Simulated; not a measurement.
# Bands by layer and vacuum level of bilayer T-CdBr2, part 3 of 4

How far below the vacuum do the levels of bilayer T-CdBr2 lie, and where along the normal do they sit? Spin–orbit coupling is left out of the bands unless a step names it.

DFT, LDA, plane-wave PAW, default files, scalar-relativistic.

So far, gap on the k-mesh (eV): step 2 (the crystal that the slab is cut from) 2.53.

## 4. Layer-resolved bands, DOS and potential

This is the main run. States are solved along the surface zone's path and weighed by where they lie along the normal, since photoemission sees the top layers.

input.yaml reads:

```yaml
crystal:
  lattice:
    - [3.8430110155, 0.0, 0.0]
    - [-1.9215055077, 3.3281451664, 0.0]
    - [0.0, 0.0, 24.42075]
  atoms:
    - { symbol: Br, position: [0.3333333333, 0.6666666667, 0.6850230705] }
    - { symbol: Cd, position: [0.6666666667, 0.3333333333, 0.6208770774] }
    - { symbol: Br, position: [0.0, 0.0, 0.5569242218] }
    - { symbol: Br, position: [0.6666666667, 0.3333333333, 0.4430390501] }
    - { symbol: Cd, position: [0.3333333333, 0.6666666667, 0.3791496924] }
    - { symbol: Br, position: [0.0, 0.0, 0.3149868878] }
kpoints:
  mp_grid: { grid: [12, 12, 1] }
scf:
  occupations: { method: fermi_dirac, width: 0.02 }
  n_extra_bands: 10
hamiltonian:
  xc: lda
  pseudopotentials: { kind: paw }
output:
  forces: true
  write_potential: true
  volumetric_format: []
  efg: { contact_densities: true }
  dos:
    projected: true
    de: 0.05
    e_range: [-30, 12]
    method: { smearing: { sigma: 0.12, scheme: gaussian } }
  eigenstates:
    kpoints:
      - [0.33333333, 0.33333333, 0.0]
      - [0.31666667, 0.31666667, 0.0]
      - [0.3, 0.3, 0.0]
      - [0.28333333, 0.28333333, 0.0]
      - [0.26666667, 0.26666667, 0.0]
      - [0.25, 0.25, 0.0]
      # [... 40 more points ...]
      - [0.36666667, 0.26666667, 0.0]
      - [0.35, 0.3, 0.0]
    e_range: [-8.0, 6.0]
    unfold:
      supercell_matrix: [[1, 0, 0], [0, 1, 0], [0, 0, 1]]
      layers:
        axis: 3
        edges: [0.151192, 0.411094, 0.411194, 0.5888, 0.5889, 0.848818]
```

Launch:

```bash
> dft run input.yaml --threads 4 --pin off --max-ram 12288MiB --backend cpu --events-out ev --progress --plain --runs-dir out
```

Numbers of over 12 decimals in the logs are rounded to 6 here.

The program printed:

```text
[...]
Crystal: 6 atoms, lattice volume = 312.344 Å³
Basis set: ecut = 420 eV, 6093 PW (Γ)
Bands: 44, of which v1, the nominal top of the filled ones, is band 34 counted from 1 (33 counted from 0)
Symmetry: 6 space group operations
[...]
k-points: 19 of 144 (time reversal used)
[...]
SCF iter   1: F=—  HF=-27016.017401 eV  |F-HF|=—  |Δ(HF+E_count)|=         —  Δρ=4.78e-3  dr2=4.74e-2  ethr=1.77e-3  ⟨swp⟩=12.1  Hψ=4746  notcnv=0  defer=3
[...]
SCF iter   7: F=-27016.006109 eV  HF=-27016.006109 eV  |F-HF|=4.07e-10  |Δ(HF+E_count)|=   8.09e-8  Δρ=4.30e-6  dr2=5.97e-8  ethr=1.47e-10  ⟨swp⟩=19.0  Hψ=7551  notcnv=0
SCF 1 converged in 7 iterations: F = -27016.006109 eV  dr2 = 5.97e-8
[...]
NSCF: frozen V_eff on 48 k-points
[...]
SCF converged after 7 iterations
Free energy (F): -27016.006109 eV
[...]
Internal energy: -27016.006109 eV  (E = F + TS)
E sigma→0 (E₀):  -27016.006109 eV
Fermi energy:    0.622698 eV
[...]
--- Forces (eV/Å), atoms counted from 1 ---
  atom   1  Br    -0.00000000     0.00000000     0.08098559
  atom   2  Cd    -0.00000000     0.00000000     0.05090107
  atom   3  Br     0.00000000    -0.00000000     0.01645077
  atom   4  Br     0.00000000    -0.00000000    -0.01406373
  atom   5  Cd     0.00000000    -0.00000000    -0.05350823
  atom   6  Br     0.00000000     0.00000000    -0.08077190
  max |Σ_I F_I| component: 6.44e-6 eV/Å
[...]
atom   1  Br V_zz =    -2.800757   η = 0.0000   by run symmetry: allowed
            electrostatic potential = -4901.823037 V   contact ρ = 291868.902438 e/Å³
  atom   2  Cd V_zz =    +0.043476   η = 0.0000   by run symmetry: allowed
            electrostatic potential = -7696.936328 V   contact ρ = 1031697.957572 e/Å³
  atom   3  Br V_zz =    -2.876183   η = 0.0000   by run symmetry: allowed
            electrostatic potential = -4901.782853 V   contact ρ = 291869.993406 e/Å³
  atom   4  Br V_zz =    -2.785933   η = 0.0000   by run symmetry: allowed
            electrostatic potential = -4901.797681 V   contact ρ = 291869.946296 e/Å³
  atom   5  Cd V_zz =    +0.015679   η = 0.0000   by run symmetry: allowed
            electrostatic potential = -7696.951166 V   contact ρ = 1031697.954063 e/Å³
  atom   6  Br V_zz =    -2.701004   η = 0.0000   by run symmetry: allowed
            electrostatic potential = -4901.834304 V   contact ρ = 291868.899113 e/Å³
--- Band table (eV; the first three rows and the last of 19) ---
  k-point 0: bands = [... 30 lower, -1.0199, -1.0199, -0.8995, -0.8995, 2.1073, 2.9500, 4.2238, 4.2336, ... 6 higher]
  k-point 1: bands = [... 30 lower, -1.2119, -1.1438, -1.0469, -0.9106, 2.4250, 3.1187, 4.5303, 4.5689, ... 6 higher]
  k-point 2: bands = [... 30 lower, -1.7005, -1.2023, -1.1116, -0.9383, 3.0466, 3.3831, 5.1031, 5.1696, ... 6 higher]
  k-point 18: bands = [... 30 lower, -1.9033, -1.6055, -1.5830, -1.2739, 3.4354, 3.4914, 5.9681, 6.2081, ... 6 higher]
```

The job ended after 25 s (4 threads of Arm Neoverse V1, shared host; peak memory 0.82 GiB).

Numbers from this step:

| Item | Value |
| --- | --- |
| free energy | -27016.0061 eV |
| Fermi energy | 0.6227 eV |
| gap on the k-mesh | 3.007 eV |
| share of occupied states in no projected shell | 0.0085 of the occupied states in the window |
| ionisation potential, upper face | 7.122 eV |
| upper vacuum level less the lowest empty level (Kohn–Sham affinity) | 4.115 eV |
| ionisation potential, lower face | 7.122 eV |

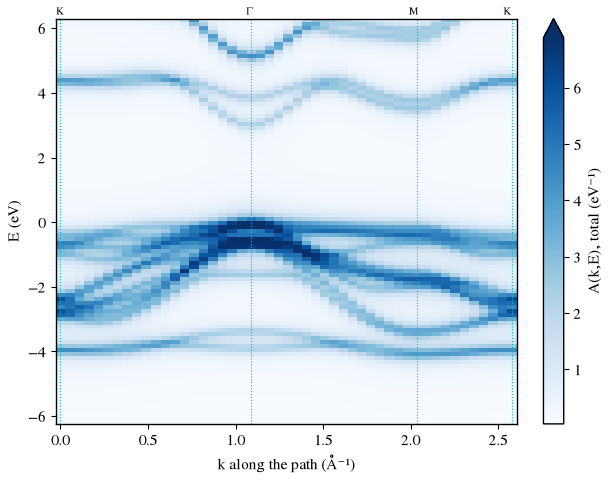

A(k,E), total over k along the path and E. Zero: valence-band maximum.

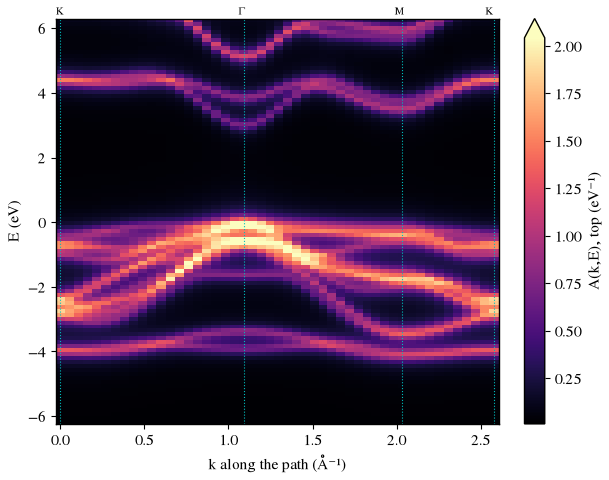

A(k,E), top over k along the path and E. Zero: valence-band maximum.

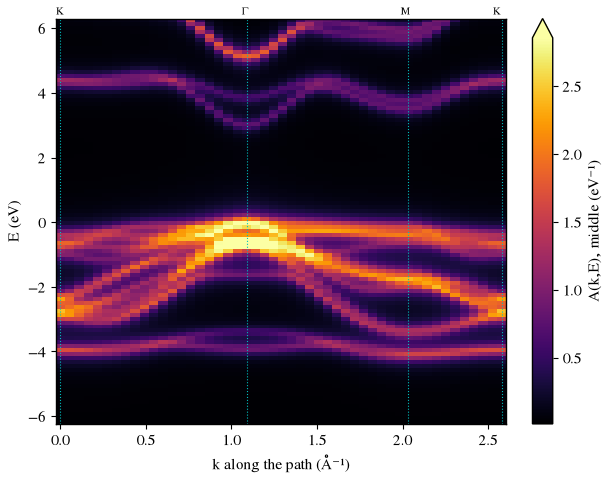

A(k,E), middle over k along the path and E. Zero: valence-band maximum.

Peaks of A(k,E) at the labelled points: for each region the eleven nearest the zero at most, each over 6 % of that point's highest, and the highest may be left out; weight and spread sum the levels within three half widths or 0.3 eV, so near peaks share levels. Peaks of the spectral function, the first 40 of 65 rows:

| point | weight on | E (eV) | A (1/eV) | weight near the peak | rms spread of levels (eV) |
| --- | --- | --- | --- | --- | --- |
| K | total | -3.98 | 4.373 | 2 | 0.014 |
| K | total | -2.76 | 6.235 | 6 | 0.232 |
| K | total | -2.36 | 6.204 | 5 | 0.198 |
| K | total | -0.98 | 3.249 | 3 | 0.146 |
| K | total | -0.7 | 5.104 | 4 | 0.223 |
| K | total | -0.4 | 3.135 | 3 | 0.151 |
| K | total | 4.36 | 4.136 | 2 | 0.028 |
| K | top | -3.98 | 1.334 | 0.603 | 0.002 |
| K | top | -2.76 | 1.895 | 1.841 | 0.223 |
| K | top | -2.42 | 1.911 | 1.534 | 0.187 |
| K | top | -0.7 | 1.734 | 1.241 | 0.205 |
| K | top | 4.38 | 1.49 | 0.7 | 0.007 |
| K | middle | -3.98 | 1.68 | 0.767 | 0.014 |
| K | middle | -2.78 | 2.516 | 1.997 | 0.221 |
| K | middle | -2.34 | 2.269 | 1.843 | 0.202 |
| K | middle | -0.7 | 1.977 | 1.53 | 0.218 |
| K | middle | -0.4 | 1.34 | 1.232 | 0.153 |
| K | middle | 4.36 | 1.259 | 0.609 | 0.028 |
| Γ | total | -3.92 | 2.33 | 1 | 0 |
| Γ | total | -3.4 | 2.35 | 1 | 0 |
| Γ | total | -1.62 | 2.471 | 1 | 0 |
| Γ | total | -0.64 | 9.496 | 5 | 0.069 |
| Γ | total | -0.08 | 8.087 | 4 | 0.06 |
| Γ | total | 3 | 2.255 | 1 | 0 |
| Γ | total | 3.84 | 2.279 | 1 | 0 |
| Γ | total | 5.12 | 4.321 | 2 | 0.005 |
| Γ | top | -3.92 | 0.714 | 0.301 | 0 |
| Γ | top | -3.4 | 0.875 | 0.381 | 0 |
| Γ | top | -1.62 | 0.799 | 0.332 | 0 |
| Γ | top | -0.62 | 2.432 | 1.256 | 0.068 |
| Γ | top | -0.1 | 2.554 | 1.79 | 0.219 |
| Γ | top | 3 | 0.733 | 0.325 | 0 |
| Γ | top | 3.84 | 0.84 | 0.374 | 0 |
| Γ | top | 5.12 | 1.203 | 0.554 | 0.005 |
| Γ | middle | -3.92 | 0.921 | 0.407 | 0 |
| Γ | middle | -3.4 | 0.587 | 0.232 | 0 |
| Γ | middle | -1.62 | 0.869 | 0.334 | 0 |
| Γ | middle | -0.66 | 4.706 | 2.48 | 0.067 |
| Γ | middle | -0.04 | 3.142 | 1.508 | 0.058 |
| Γ | middle | 3 | 0.775 | 0.345 | 0 |

The DOS has structure finer than the step of the table below, so its rows give means over 2 eV, whole bins alone (the curve runs from -16.2 to 7.85 eV). Peaks (eV: height): total -13.7: 20.4, -6.9: 41.4, -4.0: 9.05, -0.3: 11.7; Br 4p -4.0: 5.75, -3.0: 3.74, -1.8: 7.50, -0.3: 11.0; Cd 4d -6.9: 39.9; Cd 5s -14.1: 0.536, -4.0: 2.58, 4.2: 3.73; Cd 5p* 5.9: 3.61, 6.9: 4.50, 7.6: 7.40.

* holds the states left over by the projection beside any projected weight of its own. Table of DOS by E, zero at the valence-band maximum; means over each step; values in states/eV/cell:

| E (eV) | total | Br 4p | Cd 4d | Cd 5s | Cd 5p* | Br 4s |
| --- | --- | --- | --- | --- | --- | --- |
| -14 | 4.00 | 0.0258 | 0.0794 | 0.173 | 9.9e-4 | 3.72 |
| -12 | 0 | 0 | 0 | 0 | 0 | 0 |
| -10 | 0 | 0 | 0 | 0 | 0 | 0 |
| -8 | 3.93 | 0.208 | 3.69 | 0.00673 | 0.00621 | 0.0200 |
| -6 | 6.07 | 0.161 | 5.84 | 0.00871 | 0.00566 | 0.0545 |
| -4 | 2.70 | 1.93 | 0.0892 | 0.555 | 0.0345 | 0.100 |
| -2 | 5.03 | 4.74 | 0.0958 | 0.0267 | 0.146 | 0.0198 |
| 0 | 4.27 | 4.02 | 0.195 | 0.00796 | 0.0383 | 0.00509 |
| 2 | 0.00335 | 8.4e-4 | 0 | 0.00185 | 1.3e-4 | 5.3e-4 |
| 4 | 2.00 | 0.659 | 0.00153 | 1.08 | 0.182 | 0.0724 |
| 6 | 2.26 | 0.0611 | 5.1e-4 | 0.0345 | 2.16 | 0.00452 |

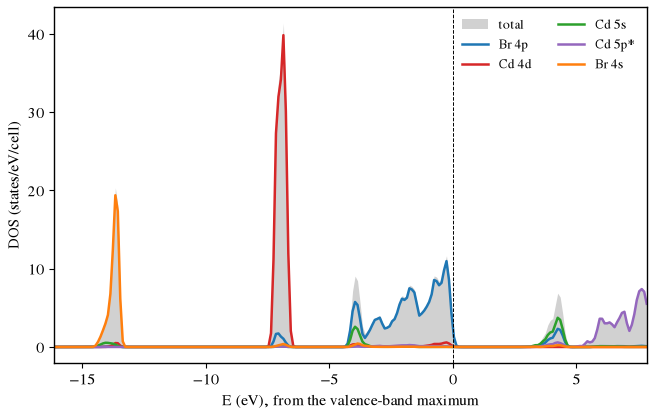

DOS against E.

This run's widths, added to any smearing of the DOS itself: Gaussian 0.45 eV, Lorentzian 0.2 eV plus 0.05 an eV of depth. Intensity against binding energy, zero at the valence-band maximum; values in % of the maximum within 13 eV:

| binding energy (eV) | 21.2 eV | 40.8 eV | 900 eV | 1486.7 eV | 9251.7 eV |
| --- | --- | --- | --- | --- | --- |
| 0 | 53.9 | 3.55 | 8.97 | 10.8 | 27.6 |
| 2 | 70.8 | 3.83 | 10.9 | 13.4 | 36.4 |
| 4 | 34.5 | 3.55 | 7.88 | 9.53 | 33.5 |
| 6 | 9.55 | 14.4 | 14.6 | 14.7 | 15.7 |
| 8 | 7.38 | 11.6 | 11.6 | 11.6 | 12.6 |
| 10 | 0.947 | 1.26 | 1.44 | 1.53 | 3.66 |
| 12 | - | 0.563 | 1.37 | 1.76 | 11.4 |
| 14 | - | 1.27 | 9.03 | 12.7 | 107 |
| 16 | - | 0.200 | 0.660 | 0.879 | 6.39 |

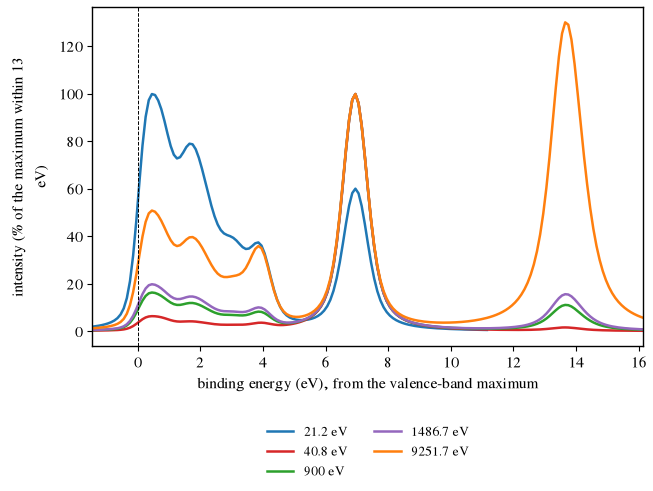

Intensity against binding energy.

Maxima picked by a test of local sharpness, so broad peaks and shoulders can be missing; peaks within 0.45 eV of a curve's cut are left out. Valence peaks, by row:

| photon energy (eV) | binding energy (eV) | height (% of the maximum within 13 eV) | main shell | its share (%) |
| --- | --- | --- | --- | --- |
| 21.2 | 6.928 | 60 | Cd 4d | 86.37 |
| 21.2 | 3.828 | 37.46 | Br 4p | 96.92 |
| 21.2 | 1.678 | 79.08 | Br 4p | 99.15 |
| 21.2 | 0.4778 | 100 | Br 4p | 98.58 |
| 40.8 | 6.928 | 100 | Cd 4d | 99.67 |
| 40.8 | 0.4778 | 6.352 | Br 4p | 58.7 |
| 900 | 13.68 | 11.11 | Br 4s | 90.51 |
| 900 | 6.928 | 100 | Cd 4d | 98.51 |
| 900 | 3.878 | 8.274 | Br 4p | 60.55 |
| 900 | 1.728 | 11.92 | Br 4p | 89.73 |
| 900 | 0.4778 | 16.3 | Br 4p | 83.49 |
| 1487 | 13.68 | 15.64 | Br 4s | 92.84 |
| 1487 | 6.928 | 100 | Cd 4d | 98.06 |
| 1487 | 3.878 | 10.06 | Br 4p | 62.55 |
| 1487 | 1.728 | 14.64 | Br 4p | 91.22 |
| 1487 | 0.4778 | 19.79 | Br 4p | 86.26 |
| 9252 | 13.68 | 130.4 | Br 4s | 97.84 |
| 9252 | 6.928 | 100 | Cd 4d | 91.42 |
| 9252 | 3.878 | 35.89 | Br 4p | 48.79 |
| 9252 | 1.728 | 39.7 | Br 4p | 92.93 |
| 9252 | 0.4778 | 50.83 | Br 4p | 93.45 |

The planar mean, electrostatic potential oscillates, so the rows of the table below give means over windows of 2 Å about each position, cut where the curve ends. Its maxima inside the range that stand out by 2 % of the span (Å: eV): 8.5: -1.47, 9.9: -1.63, 12.2: 6.06, 14.5: -1.63, 15.9: -1.48. Its minima: 7.7: -7.27, 9.2: -3.65, 10.7: -7.28, 13.7: -7.29, 15.2: -3.66, 16.7: -7.29.

From the valence-band maximum. Table of planar mean, electrostatic potential by z; means over each step:

| z (Å) | planar mean, electrostatic potential (eV) |
| --- | --- |
| 0 | 7.12 |
| 2 | 7.12 |
| 4 | 7.12 |
| 6 | 6.33 |
| 8 | -3.72 |
| 10 | -4.01 |
| 12 | 2.76 |
| 14 | -4.00 |
| 16 | -4.07 |
| 18 | 4.42 |
| 20 | 7.11 |
| 22 | 7.12 |
| 24 | 7.12 |

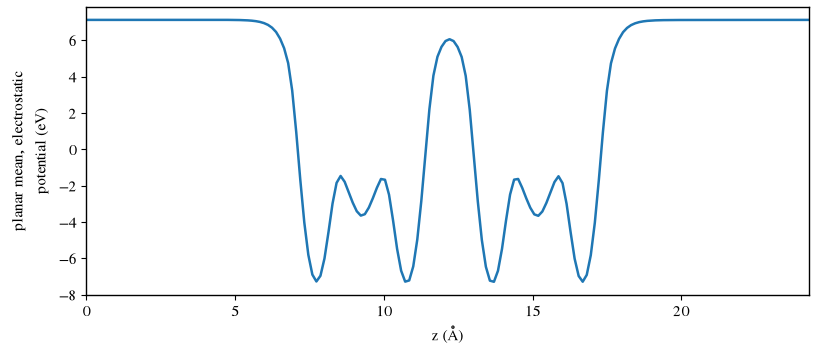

Planar mean, electrostatic potential, plotted against z.

The intensity has structure finer than the step of the table below, so its rows give means over 2 eV, whole bins alone (the curve runs from -16.2 to 1.45 eV). Peaks (eV: height): Br K-beta valence -1.2: 100.0; Br K-beta valence, E along x -1.3: 98.7; Br K-beta valence, E along y -1.3: 98.7; Br K-beta valence, E along z -1.1: 103; Br L3-N1 -13.7: 99.8.

Shapes are the site's partial DOS without matrix elements, which overweights lines from ligand s bands. The intensity by emission energy less the core level's binding energy, zero at the valence-band maximum; means over each step; values in % of the unpolarised maximum:

| emission energy less the core level's binding energy (eV) | Br K-beta valence | Br K-beta valence, E along x | Br K-beta valence, E along y | Br K-beta valence, E along z | Br L3-N1 |
| --- | --- | --- | --- | --- | --- |
| -14 | 2.16 | 2.07 | 2.07 | 2.34 | 75.2 |
| -12 | 2.98 | 2.95 | 2.95 | 3.05 | 27.7 |
| -10 | 4.88 | 4.93 | 4.93 | 4.77 | 6.27 |
| -8 | 10.3 | 10.5 | 10.5 | 9.82 | 3.67 |
| -6 | 20.1 | 20.3 | 20.3 | 19.6 | 3.03 |
| -4 | 50.4 | 51.0 | 51.0 | 49.3 | 3.57 |
| -2 | 90.2 | 90.3 | 90.3 | 90.0 | 1.79 |
| 0 | 73.4 | 71.8 | 71.8 | 76.6 | 0.799 |

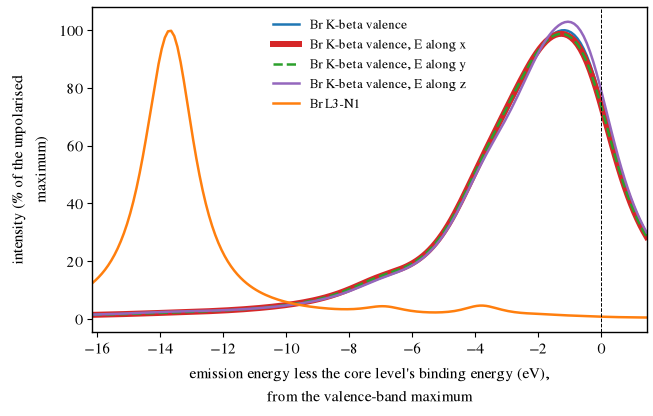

Intensity against emission energy less the core level's binding energy.

Sums over each group's atoms; left-over states aren't shared out by site. Site centres, by row:

| group | element | shell | occupied states | centre of occupied part (eV) | centre up to the window's top (eV) |
| --- | --- | --- | --- | --- | --- |
| layer 1 | Br | 4s | 1.957 | -13.24 | -12.89 |
| layer 1 | Br | 4p | 5.543 | -1.837 | -1.422 |
| layer 2 | Cd | 5s | 0.7783 | -6.099 | -0.00115 |
| layer 2 | Cd | 4d | 9.989 | -6.801 | -6.798 |
| layer 3 | Br | 4s | 1.958 | -13.27 | -12.93 |
| layer 3 | Br | 4p | 5.537 | -1.936 | -1.521 |
| other layers | Br | 4s | 3.915 | -13.24 | -12.9 |
| other layers | Br | 4p | 11.08 | -1.876 | -1.463 |
| other layers | Cd | 5s | 0.7786 | -6.084 | 0.01187 |
| other layers | Cd | 4d | 9.989 | -6.788 | -6.784 |

Shapes are the site's partial DOS without matrix elements, which overweights lines from ligand s bands. Emission peaks, by row:

| line | energy (eV) | height (%) |
| --- | --- | --- |
| Br K-beta valence | -1.178 | 100 |
| Br K-beta valence, E along x | -1.278 | 98.76 |
| Br K-beta valence, E along y | -1.278 | 98.76 |
| Br K-beta valence, E along z | -1.028 | 102.9 |
| Br L3-N1 | -13.68 | 100 |

Recipe: projected DOS times atomic cross section and asymmetry factor (unpolarised light, 60° from the beam), occupied states only, Fermi edge at 20 K, a Lorentzian width of 0.2 eV growing by 0.05 eV per eV of binding energy, and a resolution of 0.45 eV. Each atom is damped by exp[−depth/(λ cos θ)], θ = 60° from the normal, λ from the universal curve. Curves are cut 10 eV under the photon energy, above any shell that the free atom's threshold puts out of reach, or at the lower edge of the window: 11.2 eV at 21.2 eV, 16.2 eV at 40.8 eV, 16.2 eV at 900 eV, 16.2 eV at 1486.7 eV and 16.2 eV at 9251.7 eV. A star in tables and legends marks shells that hold the states left over by the projection (0.9 % of the filled ones), a stand-in for orbitals that the files don't project on. Matrix elements of the solid and inelastic losses aren't modelled, nor non-dipole terms, which matter above 3 keV.

Share of each shell in the spectrum's area (%), by photon energy:

| shell | 21.2 eV | 40.8 eV | 900 eV | 1486.7 eV | 9251.7 eV |
| --- | --- | --- | --- | --- | --- |
| Br 4s | 0.0 | 0.8 | 9.5 | 12.5 | 45.2 |
| Br 4p | 81.1 | 7.8 | 21.2 | 24.3 | 27.6 |
| Cd 5s | 0.0 | 0.1 | 0.5 | 0.7 | 3.2 |
| Cd 4d | 18.8 | 91.3 | 68.7 | 62.4 | 23.8 |

Regions along c: top from 14.4 to 20.7 Å, middle from 10.0 to 14.4 Å.

States with weight above 0.08 nearest the zero at K of the zone, within the window kept, -4.1 to 6.2 eV (levels that the program groups as degenerate share a row):

| E (eV) | weight, total | weight, top | weight, middle |
| --- | --- | --- | --- |
| -2.91 | 1.00 | 0.31 | 0.49 |
| -2.77 | 1.00 | 0.24 | 0.29 |
| -2.75 | 1.00 | 0.35 | 0.50 |
| -2.46 | 1.00 | 0.47 | 0.28 |
| -2.33 | 1.00 | 0.14 | 0.44 |
| -2.31 | 1.00 | 0.34 | 0.33 |
| -1.00 | 1.00 | 0.30 | 0.30 |
| -0.71 | 1.00 | 0.68 | 0.31 |
| -0.68 | 1.00 | 0.02 | 0.47 |
| -0.37 | 1.00 | 0.23 | 0.45 |

States with weight above 0.08 nearest the zero at Γ of the zone, within the window kept, -4.1 to 6.2 eV (levels that the program groups as degenerate share a row):

| E (eV) | weight, total | weight, top | weight, middle |
| --- | --- | --- | --- |
| -3.92 | 1.00 | 0.30 | 0.41 |
| -3.40 | 1.00 | 0.38 | 0.23 |
| -1.61 | 1.00 | 0.33 | 0.33 |
| -0.69 | 2.00 | 0.42 | 1.24 |
| -0.66 | 1.00 | 0.29 | 0.41 |
| -0.54 | 2.00 | 0.54 | 0.82 |
| -0.12 | 2.00 | 0.80 | 0.55 |
| 0.00 | 2.00 | 0.45 | 0.96 |
| 3.01 | 1.00 | 0.33 | 0.34 |
| 3.85 | 1.00 | 0.37 | 0.26 |

States with weight above 0.08 nearest the zero at M of the zone, within the window kept, -4.1 to 6.2 eV (levels that the program groups as degenerate share a row):

| E (eV) | weight, total | weight, top | weight, middle |
| --- | --- | --- | --- |
| -3.48 | 1.00 | 0.51 | 0.33 |
| -3.33 | 1.00 | 0.18 | 0.37 |
| -1.99 | 1.00 | 0.22 | 0.39 |
| -1.77 | 1.00 | 0.45 | 0.34 |
| -1.77 | 1.00 | 0.25 | 0.53 |
| -1.56 | 1.00 | 0.30 | 0.37 |
| -0.64 | 1.00 | 0.26 | 0.33 |
| -0.41 | 1.00 | 0.34 | 0.35 |
| -0.36 | 1.00 | 0.34 | 0.40 |
| -0.14 | 1.00 | 0.24 | 0.48 |

The largest force component on a free atom is 0.081 eV/Å. The relaxation held a dispersion term that this run leaves out, so the two needn't agree; the term doesn't enter the levels.

(Part 3 of 4 ends here.)

[Logs are printed without paths, hosts, clocks, repeated set-up lines and the standing remarks that a program may print on its own settings, such as how far it seeks lower states.]

[Hosts, paths, dates, database ids (printed as entryN), source tags and the programs' standing remarks are cut or masked in the printed files.]

[Maps of the electrostatic potential energy from the program leave out the sawtooth potential of an applied field or a dipole correction, so their vacuum need not be flat; work functions include it.]
